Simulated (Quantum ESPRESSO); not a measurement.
# Co₃Sn₂S₂ seen along its three axes

Co₃Sn₂S₂, trigonal, space group R3̄m (No. 166), a = 5.369 Å and c = 13.122 Å. Cell and atoms were relaxed with PBE in Quantum ESPRESSO.

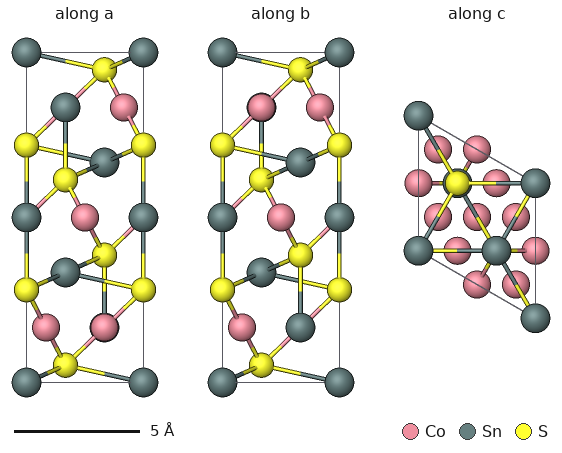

Down c the outline of the cell is a rhombus with angles of 60° and 120°, 5.37 Å on a side. The other two views show the cell's height c = 13.12 Å.

Atoms that lie behind one another merge in such a view: the 39 balls drawn show at 21 places down a, 21 places down b and 17 places down c.

Measured cost: 16 min on 4 MPI ranks of Intel Xeon Platinum 8259CL at 2.50GHz (Skylake/Cascade Lake), shared host (Quantum ESPRESSO's pw.x, cell relaxation, PBE, spin-polarised, Co3Sn2S2, 7 atoms, k-mesh 6×6×6, cutoff 612.3 eV).

[This study's Quantum ESPRESSO runs used version 7.5.]
